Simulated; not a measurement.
# LiH: how well the lattice conducts heat

LiH (space group Fm3̄m, No. 225), a = 3.908 Å. LDA force constants from the program, at the computed lattice constants; third-order terms from a 5 × 5 × 5 supercell, between atoms up to 4.9 Å apart, 27 × 27 × 27 phonon wavevectors.

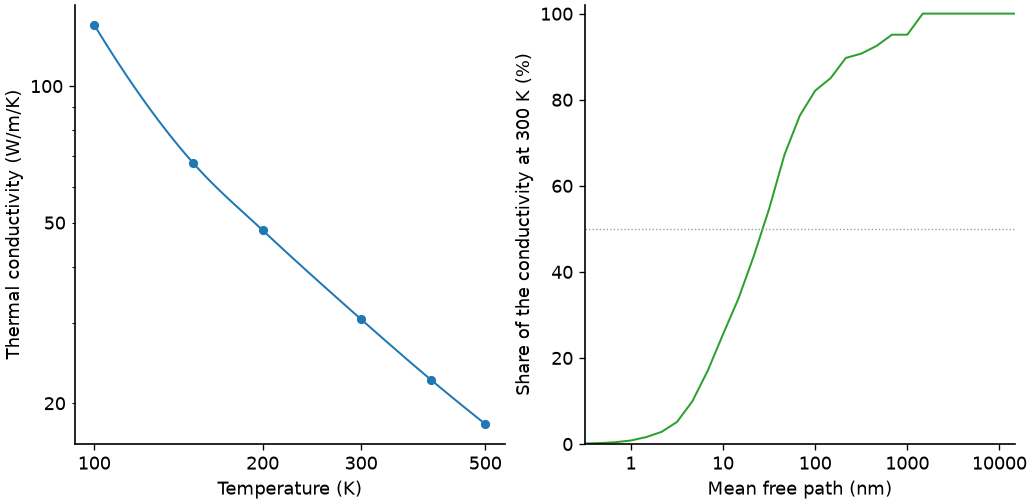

At 300 K the lattice conducts 31 W/m/K. From 300 K up the conductivity falls as T to the power −1.04, close to the 1/T that scattering between three phonons gives. Half of the heat at 300 K is carried by phonons with mean free paths under 27 nm. A film or grain of 30 nm would therefore conduct clearly worse than the bulk. Steps at the longest paths come from the finite mesh of wavevectors. Three-phonon scattering and scattering by natural isotopes are included in the relaxation-time approximation, which counts normal processes as resistive and so tends to lie low. Four-phonon processes, which would lower the values, aren't included, nor are surfaces and defects, which limit real samples at low temperature.

The run (finite-displacement phonons and thermal conductivity, LDA, LiH, 2 atoms in the unit cell, k-mesh 10×10×10, cutoff 420 eV, supercell 5×5×5, third-order supercell 5×5×5, dense mesh 27×27×27) took 3.5 min on 1 × NVIDIA GB200 with 18 threads of Arm Neoverse V2, shared host.
